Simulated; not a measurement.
# Spin waves in GdN

GdN in the cubic space group Fm3̄m; a = 4.977 Å. Magnons computed with PBEsol with a Hubbard term (U − J = 6.0 eV on Gd, a chosen value on which the result depends), from exchange couplings between the atomic moments.

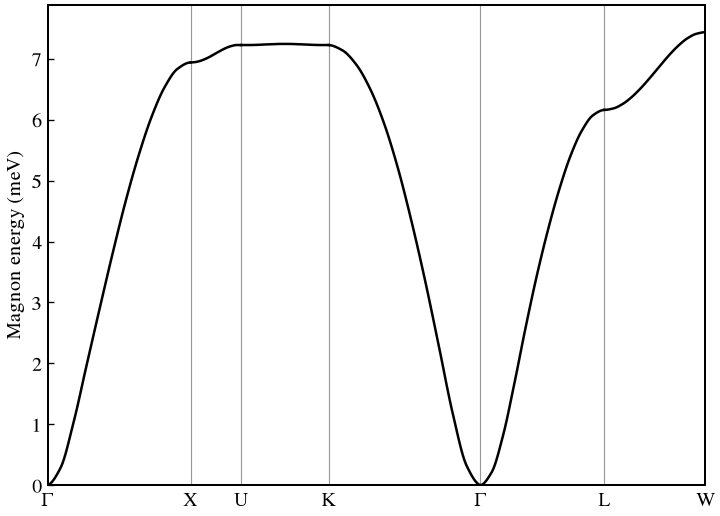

The order computed is ferromagnetic, with moments of 6.93 μB on Gd. Of the magnetic orders that were compared for this material it has the lowest energy; the real crystal may still order differently. The one branch reaches up to 7.4 meV, at W. From Γ towards X the energy starts as the square of the wavevector, as it should in a ferromagnet. The calculation is adiabatic: no gap from magnetic anisotropy, and no damping, which in a metal can wash out the upper branches.

Run time: 42 s on 4 threads of Arm Neoverse V1, shared host (SCF, exchange couplings and bands, from a saved state, PBEsol+U, spin-polarised, GdN, 2 atoms, k-mesh 10×10×10, cutoff 420 eV). The earlier runs whose files it reads are not counted.
